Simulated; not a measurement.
# Magnetic order in a calculation of CaFe₂As₂

CaFe₂As₂ (space group Fmmm, No. 69). Collinear spins, PBEsol. Red arrows stand for moments up, blue ones for moments down; the arrows' direction in space is only a way to draw them. Other atoms are drawn small. Thin lines mark a cell that repeats in the calculation.

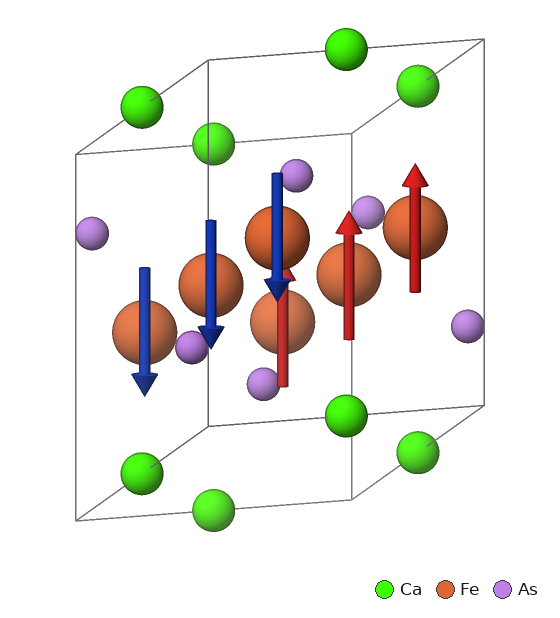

The Fe atoms carry 2.11 μB each, as the program attributes them to the atoms. Counted once each, as many moments point up as down, so the order is antiferromagnetic; the picture shows some atoms more than once. Seen from any one Fe atom, of the 4 Fe at 2.74 Å, 2 are parallel and 2 antiparallel; all four Fe at 3.88 Å are antiparallel; all four Fe at 5.49 Å are parallel. Whether this order is the lowest in energy takes runs of other orders to tell.

The run (SCF, PBEsol, spin-polarised, CaFe2As2, 10 atoms, k-mesh 10×5×10, cutoff 420 eV) took 37 s on 8 threads of Intel Xeon at 2.70GHz, shared host.
